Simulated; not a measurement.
**CH3FO2SW: a spread of methods and bases**

How do the results and run time of CH3FO2SW respond when the settings are drawn wide?

The runs use an electronic-structure code, Gaussian basis; the settings change from run to run.

**1. The molecule**

The geometry comes from an earlier relaxation with PBE0-D4 in a triple-zeta def2 set; it is a stationary point, not always the lowest conformer. W takes a core potential in def2 sets; no spin-orbit term is included.

SMILES `C[O][W](=[O])([F])=[S]`, 9 atoms, charge 0, spin multiplicity 1.

Atoms are counted from 1 here; the program's logs count them from 0.

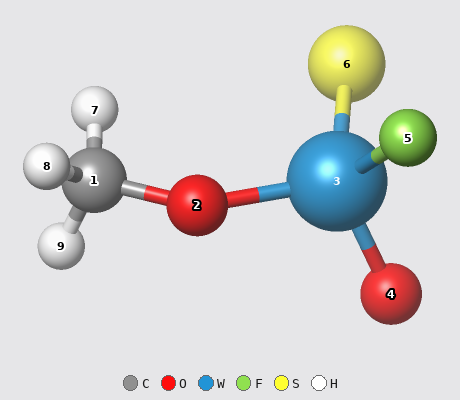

The structure; carbon grey, oxygen red, tungsten blue, fluorine green, sulfur yellow, hydrogen white; atoms are numbered from 1 in the order of the file.

**2. B3LYP/ANO-RCC-VTZP**

Set apart from the defaults: atoms shaken by 0.08 Å, finite nuclei, D4 dispersion, the search for lower states set to off.

File in.yaml:

```yaml
crystal:
  periodic: [false, false, false]
  atoms:
    - {symbol: C, position_ang: [0.807434, -1.424731, -0.001018]}
    - {symbol: O, position_ang: [-0.190866, -0.171926, -0.655730]}
    - {symbol: W, position_ang: [-0.829436, 1.380092, -0.073847]}
    - {symbol: O, position_ang: [-2.536279, 0.999561, 0.042154]}
    - {symbol: F, position_ang: [-0.292948, 2.547750, -1.219648]}
    - {symbol: S, position_ang: [-0.219105, 1.635357, 1.794379]}
    - {symbol: H, position_ang: [1.354689, -1.096172, 0.981444]}
    - {symbol: H, position_ang: [1.520080, -1.603149, -0.729574]}
    - {symbol: H, position_ang: [0.246469, -2.209459, 0.058149]}
basis:
  gaussian: {orbitals: ANO-RCC-VTZP, nuclear_model: gaussian}
hamiltonian: {xc: {name: B3LYP}, dispersion: d4}
scf: {lower_state_search: off}
output: {forces: true}
```

Started as:

```bash
> dft run in.yaml --threads 4 --pin off --events-out ev --progress --plain --max-ram 11315MiB
```

Log, shortened:

```text
Functional definition: B3LYP
  name "B3LYP"
  cite "Stephens, Devlin, Chabalowski & Frisch, J. Phys. Chem. 98, 11623 (1994) doi:10.1021/j100096a001"
  cite "Becke, Phys. Rev. A 38, 3098 (1988) doi:10.1103/PhysRevA.38.3098"
  cite "Lee, Yang & Parr, Phys. Rev. B 37, 785 (1988) doi:10.1103/PhysRevB.37.785"
  cite "Vosko, Wilk & Nusair, Can. J. Phys. 58, 1200 (1980) doi:10.1139/p80-159"
[...]
2609 factors; their error is unknown
[...]
mean field -458061.97850178 eV, -16833.4672243800 hartree, gradient 9.4e-6 eV, S^2 0.000000; 0 other end points of the search recorded, 0 dependent functions left out
[...]
reference -458061.97883648 eV, -16833.4672366798 hartree; 62, 62 occupied and 238, 238 virtual orbitals, 2609 factors
Total energy: -458062.38557311 eV, -16833.4821839755 hartree
Relativity: scalar
Atom 0 at     0.807434    -1.424731    -0.001018 Å, force     2.032652     6.867441     1.127549 eV/Å
Atom 1 at    -0.190866    -0.171926    -0.655730 Å, force     3.577904    -4.854678     0.781069 eV/Å
Atom 2 at    -0.829436     1.380092    -0.073847 Å, force    -6.782610    -5.364358    -0.893792 eV/Å
Atom 3 at    -2.536279     0.999561     0.042154 Å, force     1.218532     1.175587    -0.471038 eV/Å
Atom 4 at    -0.292948     2.547750    -1.219648 Å, force     1.769661     4.936688    -4.176767 eV/Å
Atom 5 at    -0.219105     1.635357     1.794379 Å, force     2.466315     1.327891     6.385223 eV/Å
Atom 6 at     1.354689    -1.096172     0.981444 Å, force    -1.657349    -0.199962    -1.853264 eV/Å
Atom 7 at     1.520080    -1.603149    -0.729574 Å, force     1.280703     0.242297    -1.654078 eV/Å
Atom 8 at     0.246469    -2.209459     0.058149 Å, force    -3.905808    -4.130906     0.755097 eV/Å
Dipole moment:     0.871962    -0.576438    -0.096014 e Å
Checks for a lower state left out: stability, starts, cluster_reference, orbital_swaps, neighbouring_geometries, increment
```

Wall time 34 s (4 threads of Arm Neoverse V1, shared host); peak memory 2.2 GiB.

Largest force 8.694 eV/Å, dipole 5.04 D.

**3. r2SCAN/def2-TZVPD**

Options: charge -1, multiplicity 2, coordinates scaled by 0.96, D3(BJ) with three-body dispersion.

File in.yaml:

```yaml
crystal:
  periodic: [false, false, false]
  atoms:
    - {symbol: C, position_ang: [0.764319, -1.327818, -0.061796]}
    - {symbol: O, position_ang: [0.009070, -0.307111, -0.532005]}
    - {symbol: W, position_ang: [-0.762309, 1.213142, -0.082477]}
    - {symbol: O, position_ang: [-2.377696, 1.009271, -0.133240]}
    - {symbol: F, position_ang: [-0.279968, 2.529609, -1.184028]}
    - {symbol: S, position_ang: [-0.223810, 1.654431, 1.841455]}
    - {symbol: H, position_ang: [1.220102, -1.053044, 0.841691]}
    - {symbol: H, position_ang: [1.496962, -1.552432, -0.776190]}
    - {symbol: H, position_ang: [0.153330, -2.166038, 0.086590]}
basis:
  gaussian: {orbitals: def2-TZVPD}
total_charge: -1
magnetization: {spin_polarized: true, initial_magnetization: 1}
hamiltonian: {xc: {name: r2SCAN}, dispersion: d3bjatm}
```

Launched as before.

Log, shortened:

```text
Functional definition: r2SCAN
  name "r2SCAN"
  cite "Furness, Kaplan, Ning, Perdew & Sun, J. Phys. Chem. Lett. 11, 8208 (2020) doi:10.1021/acs.jpclett.0c02405"
  cite "Furness, Kaplan, Ning, Perdew & Sun, J. Phys. Chem. Lett. 11, 9248 (2020) doi:10.1021/acs.jpclett.0c03077"
  parent r2scan
[...]
1531 factors; their error is unknown
[...]
mean field -20563.22720284 eV, -755.6846614482 hartree, gradient 9.6e-6 eV, S^2 0.753863; 10 other end points of the search recorded, 0 dependent functions left out
reference -20563.22724078 eV, -755.6846628428 hartree; 33, 32 occupied and 240, 241 virtual orbitals, 1531 factors
Total energy: -20563.29312060 eV, -755.6870838814 hartree
```

It took 1.8 min on 4 threads of Arm Neoverse V1, shared host; peak memory 1.3 GiB.

⟨S²⟩ 0.754.

**4. B2GP-PLYP/ANO-RCC-VTZP**

Set apart from the defaults: high accuracy, the search for lower states set to off.

File in.yaml:

```yaml
crystal:
  periodic: [false, false, false]
  atoms:
    - {symbol: C, position_ang: [0.796166, -1.383143, -0.064371]}
    - {symbol: O, position_ang: [0.009448, -0.319908, -0.554172]}
    - {symbol: W, position_ang: [-0.794071, 1.263689, -0.085913]}
    - {symbol: O, position_ang: [-2.476767, 1.051324, -0.138792]}
    - {symbol: F, position_ang: [-0.291633, 2.635010, -1.233363]}
    - {symbol: S, position_ang: [-0.233136, 1.723366, 1.918183]}
    - {symbol: H, position_ang: [1.270940, -1.096920, 0.876762]}
    - {symbol: H, position_ang: [1.559335, -1.617117, -0.808531]}
    - {symbol: H, position_ang: [0.159718, -2.256290, 0.090198]}
basis:
  gaussian: {orbitals: ANO-RCC-VTZP}
hamiltonian: {xc: {name: B2GP-PLYP}}
accuracy: high
scf: {lower_state_search: off}
```

Launched as before.

Log, shortened:

```text
Functional definition: B2GP-PLYP
  name "B2GP-PLYP"
  cite "Karton, Tarnopolsky, Lamère, Schatz & Martin, J. Phys. Chem. A 112, 12868 (2008) doi:10.1021/jp801805p"
  cite "Becke, Phys. Rev. A 38, 3098 (1988) doi:10.1103/PhysRevA.38.3098"
  cite "Lee, Yang & Parr, Phys. Rev. B 37, 785 (1988) doi:10.1103/PhysRevB.37.785"
[...]
5727 factors; integrals over basis functions are off by at most 5.7e-9 eV
[...]
mean field -458038.67163029 eV, -16832.6107126506 hartree, gradient 3.7e-8 eV, S^2 0.000000; 0 other end points of the search recorded, 0 dependent functions left out
32 core orbitals not correlated: weight in the atoms' cores, before any rotation towards them, 1.000 or more for the frozen orbitals, at most 0.000 for the correlated occupied ones
reference -458038.67165457 eV, -16832.6107135428 hartree; 30, 30 occupied and 238, 238 virtual orbitals, 5727 factors
second order -77.97346368 eV of doubles, -0.00000000 eV of singles
Total energy: -458066.74210150 eV, -16833.6422834405 hartree
Relativity: scalar
Checks for a lower state left out: stability, starts, cluster_reference, orbital_swaps, neighbouring_geometries, increment
```

Wall time 3.8 min (4 threads of Arm Neoverse V1, shared host); peak memory 3.6 GiB.

**5. B2PLYP/def2-SVPD**

Set apart from the defaults: multiplicity 3, atoms shaken by 0.15 Å, a grid of angular degree 23.

File in.yaml:

```yaml
crystal:
  periodic: [false, false, false]
  atoms:
    - {symbol: C, position_ang: [0.751621, -1.460224, -0.040777]}
    - {symbol: O, position_ang: [0.197093, -0.471491, -0.631568]}
    - {symbol: W, position_ang: [-0.668971, 1.585788, 0.180783]}
    - {symbol: O, position_ang: [-2.643186, 1.113039, 0.020329]}
    - {symbol: F, position_ang: [-0.274733, 2.842364, -0.970942]}
    - {symbol: S, position_ang: [-0.335720, 1.678765, 1.869234]}
    - {symbol: H, position_ang: [1.308563, -1.059916, 0.856404]}
    - {symbol: H, position_ang: [1.435399, -1.447892, -1.072012]}
    - {symbol: H, position_ang: [0.150462, -2.184058, 0.154184]}
basis:
  gaussian: {orbitals: def2-SVPD, final_grid: {core_spheres: 8, valence_spheres: 7, degree: 23}}
magnetization: {spin_polarized: true, initial_magnetization: 2}
hamiltonian: {xc: {name: B2PLYP}}
output: {forces: true}
```

Same command.

Log, shortened:

```text
Functional definition: B2PLYP
  name "B2PLYP"
  cite "Grimme, J. Chem. Phys. 124, 034108 (2006) doi:10.1063/1.2148954"
  cite "Becke, Phys. Rev. A 38, 3098 (1988) doi:10.1103/PhysRevA.38.3098"
  cite "Lee, Yang & Parr, Phys. Rev. B 37, 785 (1988) doi:10.1103/PhysRevB.37.785"
[...]
1668 factors; integrals over basis functions are off by at most 9.0e-4 eV
[...]
mean field -20516.27920602 eV, -753.9593543878 hartree, gradient 4.5e-6 eV, S^2 2.092568; 8 other end points of the search recorded, 0 dependent functions left out
9 core orbitals not correlated: weight in the atoms' cores, before any rotation towards them, 1.000 or more for the frozen orbitals, at most 0.000 for the correlated occupied ones
reference -20516.27938785 eV, -753.9593610699 hartree; 24, 22 occupied and 142, 144 virtual orbitals, 1668 factors
second order -40.04458526 eV of doubles, -0.00000000 eV of singles
[...]
Total energy: -20527.09142587 eV, -754.3566961384 hartree
Atom 0 at     0.751621    -1.460224    -0.040777 Å, force     9.057481     3.020101    -1.940311 eV/Å
Atom 1 at     0.197093    -0.471491    -0.631568 Å, force    -7.692151    10.888781    -0.748173 eV/Å
Atom 2 at    -0.668971     1.585788     0.180783 Å, force    -7.586212   -11.198196   -30.133259 eV/Å
Atom 3 at    -2.643186     1.113039     0.020329 Å, force     1.371373    -0.026051     0.415782 eV/Å
Atom 4 at    -0.274733     2.842364    -0.970942 Å, force     1.763891     4.938897    -2.910111 eV/Å
Atom 5 at    -0.335720     1.678765     1.869234 Å, force     6.214510     2.556009    31.010403 eV/Å
Atom 6 at     1.308563    -1.059916     0.856404 Å, force     0.234796    -1.288089    -0.204085 eV/Å
Atom 7 at     1.435399    -1.447892    -1.072012 Å, force     0.478350    -3.069926     3.028329 eV/Å
Atom 8 at     0.150462    -2.184058     0.154184 Å, force    -3.842037    -5.821526     1.481425 eV/Å
Dipole moment:     0.168768     0.554988     0.632726 e Å
```

It took 64 s on 4 threads of Arm Neoverse V1, shared host; peak memory 1.1 GiB.

Largest force 33.030 eV/Å, dipole 4.12 D, ⟨S²⟩ 2.093.

**6. BHLYP/def2-TZVPP**

This run has a grid of angular degree 11, D4 dispersion, the search for lower states set to light.

File in.yaml:

```yaml
crystal:
  periodic: [false, false, false]
  atoms:
    - {symbol: C, position_ang: [0.796166, -1.383143, -0.064371]}
    - {symbol: O, position_ang: [0.009448, -0.319908, -0.554172]}
    - {symbol: W, position_ang: [-0.794071, 1.263689, -0.085913]}
    - {symbol: O, position_ang: [-2.476767, 1.051324, -0.138792]}
    - {symbol: F, position_ang: [-0.291633, 2.635010, -1.233363]}
    - {symbol: S, position_ang: [-0.233136, 1.723366, 1.918183]}
    - {symbol: H, position_ang: [1.270940, -1.096920, 0.876762]}
    - {symbol: H, position_ang: [1.559335, -1.617117, -0.808531]}
    - {symbol: H, position_ang: [0.159718, -2.256290, 0.090198]}
basis:
  gaussian: {orbitals: def2-TZVPP, final_grid: {core_spheres: 5, valence_spheres: 4, degree: 11}}
hamiltonian: {xc: {name: BHLYP}, dispersion: d4}
scf: {lower_state_search: light}
```

Launched as before.

Log:

```text
Functional definition: BHLYP
  name "BHLYP"
  cite "Becke, J. Chem. Phys. 98, 1372 (1993) doi:10.1063/1.464304"
  cite "Becke, Phys. Rev. A 38, 3098 (1988) doi:10.1103/PhysRevA.38.3098"
  cite "Lee, Yang & Parr, Phys. Rev. B 37, 785 (1988) doi:10.1103/PhysRevB.37.785"
  parameter a = 0.5
  exchange = (1 - a)*b88_x + a*exact_x
  correlation = lyp_c
1736 factors; their error is unknown
mean field evaluation 1: about -20546.3654 eV, gradient 8.6e1 eV
mean field evaluation 2: about -20468.8615 eV, gradient 2.3e2 eV
mean field evaluation 4: about -20558.8274 eV, gradient 1.7e1 eV
mean field evaluation 8: about -20559.3114 eV, gradient 1.4e-1 eV
mean field evaluation 16: about -20559.4327 eV, gradient 2.2e-3 eV
mean field -20559.43273210 eV, -755.5452172208 hartree, gradient 3.2e-5 eV, S^2 0.000000; 0 other end points of the search recorded, 0 dependent functions left out
reference -20559.43289380 eV, -755.5452231630 hartree; 32, 32 occupied and 232, 232 virtual orbitals, 1736 factors
Total energy: -20559.77514396 eV, -755.5578006244 hartree
```

Wall time 3.5 s (4 threads of Arm Neoverse V1, shared host); peak memory 0.59 GiB.

**7. PBEsol/def2-mTZVP**

Set apart from the defaults: charge +1, multiplicity 2, density fitting with def2-universal-jkfit, D3(BJ) dispersion.

in.yaml, as its differences from that of step 6:

```diff
@@ -13,4 +13,6 @@
 basis:
-  gaussian: {orbitals: def2-TZVPP, final_grid: {core_spheres: 5, valence_spheres: 4, degree: 11}}
-hamiltonian: {xc: {name: BHLYP}, dispersion: d4}
-scf: {lower_state_search: light}
+  gaussian: {orbitals: def2-mTZVP, fitting: {mean_field: def2-universal-jkfit}}
+total_charge: 1
+magnetization: {spin_polarized: true, initial_magnetization: 1}
+hamiltonian: {xc: {name: PBEsol}, dispersion: d3bj}
+output: {forces: true}
```

Launched as before.

Log, shortened:

```text
Functional definition: PBEsol
  name "PBEsol"
  cite "Perdew et al., Phys. Rev. Lett. 100, 136406 (2008) doi:10.1103/PhysRevLett.100.136406"
  cite "Perdew, Burke & Ernzerhof, Phys. Rev. Lett. 77, 3865 (1996) doi:10.1103/PhysRevLett.77.3865"
  parent pbesol
[...]
715 factors; integrals over basis functions are off by at most 1.6e0 eV
[...]
mean field -20499.12264117 eV, -753.3288622588 hartree, gradient 1.8e-5 eV, S^2 0.757916; 8 other end points of the search recorded, 0 dependent functions left out
[...]
reference -20499.12268456 eV, -753.3288638534 hartree; 32, 31 occupied and 121, 122 virtual orbitals, 715 factors
Total energy: -20499.22821988 eV, -753.3327422048 hartree
Atom 0 at     0.796166    -1.383143    -0.064371 Å, force     0.258690    -0.580701     0.044640 eV/Å
Atom 1 at     0.009448    -0.319908    -0.554172 Å, force    -0.538288     1.112182     0.286928 eV/Å
Atom 2 at    -0.794071     1.263689    -0.085913 Å, force     0.880876    -0.406702    -3.610359 eV/Å
Atom 3 at    -2.476767     1.051324    -0.138792 Å, force    -1.002031    -0.137310     0.424507 eV/Å
Atom 4 at    -0.291633     2.635010    -1.233363 Å, force    -0.103068    -0.344728     0.335929 eV/Å
Atom 5 at    -0.233136     1.723366     1.918183 Å, force     0.358483     0.548961     2.502698 eV/Å
Atom 6 at     1.270940    -1.096920     0.876762 Å, force     0.156033     0.089850     0.266152 eV/Å
Atom 7 at     1.559335    -1.617117    -0.808531 Å, force     0.213616    -0.030845    -0.262132 eV/Å
Atom 8 at     0.159718    -2.256290     0.090198 Å, force    -0.224310    -0.250708     0.011638 eV/Å
Dipole moment:     0.595006    -0.589892     0.505390 e Å
```

Run time: 8 s. Hardware: 4 threads of Arm Neoverse V1, shared host; peak memory 0.31 GiB.

Largest force 3.738 eV/Å, ⟨S²⟩ 0.758.

**8. PBEsol/def2-mTZVP**

Options: charge -1, multiplicity 2.

in.yaml, as its differences from that of step 7:

```diff
@@ -13,6 +13,6 @@
 basis:
-  gaussian: {orbitals: def2-mTZVP, fitting: {mean_field: def2-universal-jkfit}}
-total_charge: 1
+  gaussian: {orbitals: def2-mTZVP}
+total_charge: -1
 magnetization: {spin_polarized: true, initial_magnetization: 1}
-hamiltonian: {xc: {name: PBEsol}, dispersion: d3bj}
+hamiltonian: {xc: {name: PBEsol}}
 output: {forces: true}
```

Same command.

Log, shortened:

```text
Functional definition: PBEsol
  name "PBEsol"
  cite "Perdew et al., Phys. Rev. Lett. 100, 136406 (2008) doi:10.1103/PhysRevLett.100.136406"
  cite "Perdew, Burke & Ernzerhof, Phys. Rev. Lett. 77, 3865 (1996) doi:10.1103/PhysRevLett.77.3865"
  parent pbesol
[...]
1331 factors; their error is unknown
[...]
mean field -20509.03517031 eV, -753.6931409855 hartree, gradient 7.8e-6 eV, S^2 0.751949; 6 other end points of the search recorded, 0 dependent functions left out
[...]
reference -20509.03521895 eV, -753.6931427729 hartree; 33, 32 occupied and 120, 121 virtual orbitals, 1331 factors
Total energy: -20509.03521895 eV, -753.6931427729 hartree
Atom 0 at     0.796166    -1.383143    -0.064371 Å, force    -0.463611     0.639783     0.292663 eV/Å
Atom 1 at     0.009448    -0.319908    -0.554172 Å, force     1.207667    -2.358448    -1.690618 eV/Å
Atom 2 at    -0.794071     1.263689    -0.085913 Å, force    -0.480285     1.011995    -0.561392 eV/Å
Atom 3 at    -2.476767     1.051324    -0.138792 Å, force    -2.915015    -0.882901     0.059284 eV/Å
Atom 4 at    -0.291633     2.635010    -1.233363 Å, force     1.106897     1.684752    -1.394721 eV/Å
Atom 5 at    -0.233136     1.723366     1.918183 Å, force     1.065949     0.645997     2.960012 eV/Å
Atom 6 at     1.270940    -1.096920     0.876762 Å, force     0.280034    -0.025251     0.499259 eV/Å
Atom 7 at     1.559335    -1.617117    -0.808531 Å, force     0.380724    -0.183056    -0.309902 eV/Å
Atom 8 at     0.159718    -2.256290     0.090198 Å, force    -0.182360    -0.532870     0.145415 eV/Å
Dipole moment:     0.339060    -0.463619    -0.630200 e Å
```

Wall time 9 s (4 threads of Arm Neoverse V1, shared host); peak memory 0.33 GiB.

Largest force 3.212 eV/Å, ⟨S²⟩ 0.752.

**9. revPBE0/def2-TZVP**

Set apart from the defaults: atoms shaken by 0.15 Å, D3(BJ) dispersion.

File in.yaml:

```yaml
crystal:
  periodic: [false, false, false]
  atoms:
    - {symbol: C, position_ang: [0.887823, -1.290882, -0.015314]}
    - {symbol: O, position_ang: [0.092300, -0.106026, -0.393058]}
    - {symbol: W, position_ang: [-0.779348, 1.536532, -0.219546]}
    - {symbol: O, position_ang: [-2.598298, 1.109839, 0.026551]}
    - {symbol: F, position_ang: [-0.432829, 2.655878, -1.236407]}
    - {symbol: S, position_ang: [-0.074852, 1.811072, 1.687124]}
    - {symbol: H, position_ang: [1.068397, -1.198408, 0.795392]}
    - {symbol: H, position_ang: [1.512489, -1.560180, -0.840568]}
    - {symbol: H, position_ang: [0.413488, -2.312362, 0.203208]}
basis:
  gaussian: {orbitals: def2-TZVP}
hamiltonian: {xc: {name: revPBE0}, dispersion: d3bj}
```

Launched as before.

Log, shortened:

```text
Functional definition: revPBE0
  name "revPBE0"
  cite "Zhang & Yang, Phys. Rev. Lett. 80, 890 (1998) doi:10.1103/PhysRevLett.80.890"
  cite "Adamo & Barone, J. Chem. Phys. 110, 6158 (1999) doi:10.1063/1.478522"
  cite "Perdew, Burke & Ernzerhof, Phys. Rev. Lett. 77, 3865 (1996) doi:10.1103/PhysRevLett.77.3865"
[...]
1441 factors; their error is unknown
[...]
mean field -20555.07834502 eV, -755.3851964470 hartree, gradient 6.1e-5 eV, S^2 0.000000; 0 other end points of the search recorded, 0 dependent functions left out
reference -20555.07838601 eV, -755.3851979532 hartree; 32, 32 occupied and 187, 187 virtual orbitals, 1441 factors
Total energy: -20555.54737981 eV, -755.4024331574 hartree
```

Run time: 3.3 s. Hardware: 4 threads of Arm Neoverse V1, shared host; peak memory 0.45 GiB.

**10. The runs in one table**

| level | charge | multiplicity | geometry | functions | energy (eV) | time |
| --- | --- | --- | --- | --- | --- | --- |
| B3LYP/ANO-RCC-VTZP | 0 | 1 | shaken | 300 | -458062.386 | 34 s |
| r2SCAN/def2-TZVPD | -1 | 2 | scaled | 273 | -20563.293 | 1.8 min |
| B2GP-PLYP/ANO-RCC-VTZP | 0 | 1 | relaxed | 300 | -458066.742 | 3.8 min |
| B2PLYP/def2-SVPD | 0 | 3 | shaken | 175 | -20527.091 | 64 s |
| BHLYP/def2-TZVPP | 0 | 1 | relaxed | 264 | -20559.775 | 3.5 s |
| PBEsol/def2-mTZVP | 1 | 2 | relaxed | 153 | -20499.228 | 8 s |
| PBEsol/def2-mTZVP | -1 | 2 | relaxed | 153 | -20509.035 | 9 s |
| revPBE0/def2-TZVP | 0 | 1 | shaken | 219 | -20555.547 | 3.3 s |

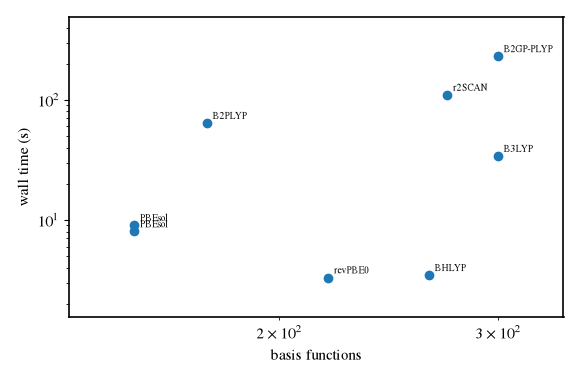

Wall time against the number of basis functions (shared host).

**11. Results**

| quantity | value |
| --- | --- |
| runs | 8 |
| quickest | revPBE0/def2-TZVP, 3.3 s |
| slowest | B2GP-PLYP/ANO-RCC-VTZP, 3.8 min |
| spread of total energies, same state and geometry | 437507.0 eV |

What this shows: Run time spans a factor of 70, from revPBE0/def2-TZVP to B2GP-PLYP/ANO-RCC-VTZP. The jobs differ in tasks and options as well as level. Total energies at one charge and spin differ by 437507 eV between levels, so only differences within one level mean anything. Some of these runs are scalar-relativistic and others not, which shifts the totals of all-electron atoms past neon by several eV an atom and more; core potentials, where a basis has them, take the core out of the total altogether.
